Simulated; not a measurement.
# Mode Grüneisen parameters of AlP

AlP (space group F4̄3m, No. 216); a = 5.508 Å. Phonons computed with PBE by linear response on a 4 × 4 × 4 mesh of wavevectors.

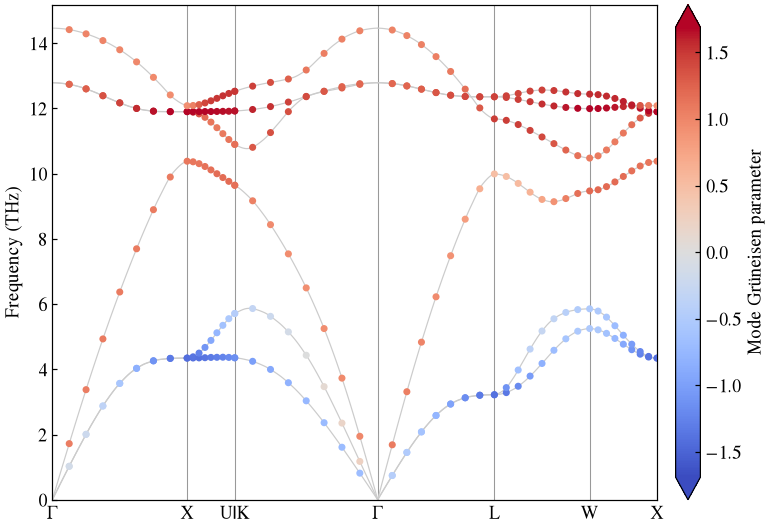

The Grüneisen parameter of a mode, −d ln ω / d ln V, tells how its frequency responds to a change of volume; here it comes from phonons at 98.5 and 101.5 % of the volume. Apart from Γ itself it runs on this path from −1.42 (at X, 4.34 THz) to 1.70 (at X, 11.90 THz). 32 % of the points are negative: these modes stiffen as the crystal expands, and where they dominate, at low temperature, they can make it contract on heating.

Measured cost: 2.3 min on 2 threads of Intel Xeon Platinum 8375C at 2.90GHz (Ice Lake), shared host (DFPT phonons, PBE, AlP, 2 atoms, k-mesh 8×8×8, cutoff 420 eV, q-mesh 4×4×4).
